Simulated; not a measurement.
# Unstable phonons of SnTe

SnTe (space group Fm3̄m, No. 225), a = 6.410 Å. The plot shows phonons computed with PBE from force constants that density-functional perturbation theory gave on 4 × 4 × 4 wavevectors (a plane-wave cutoff of 420 eV and 12 × 12 × 12 k-points), at the computed lattice constants.

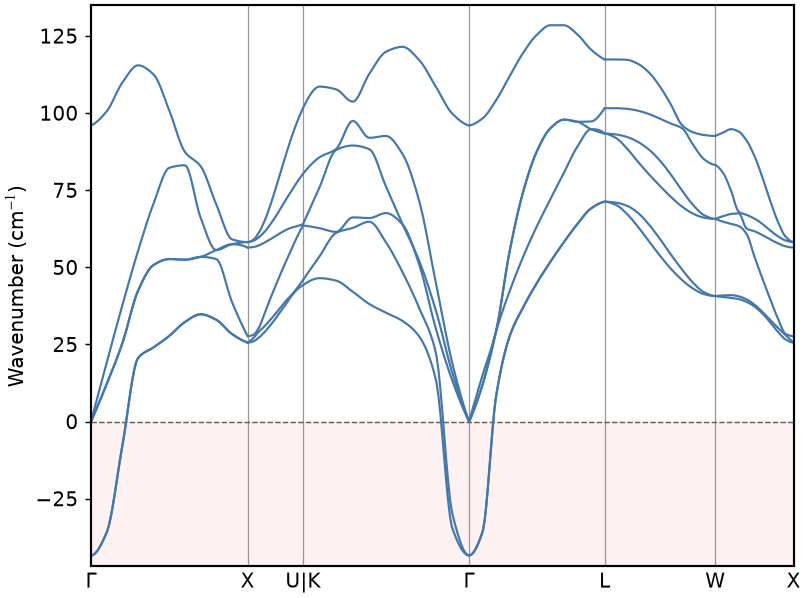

What lies below zero in the plot are imaginary frequencies. Two branches dip below zero; the softest mode has 43.4i cm⁻¹, at Γ. In the harmonic approximation the energy therefore falls when the atoms are displaced along that mode, so this structure of SnTe isn't a minimum of the energy with PBE.

The lowest polar modes of SnTe at the zone centre depend strongly on volume, functional and k-points, so their values here are no measure of the real ones.

Measured cost: 4.3 min on 8 threads of Arm Neoverse V1, shared host (DFPT phonons, PBE, SnTe, 2 atoms, k-mesh 12×12×12, cutoff 420 eV, q-mesh 4×4×4).
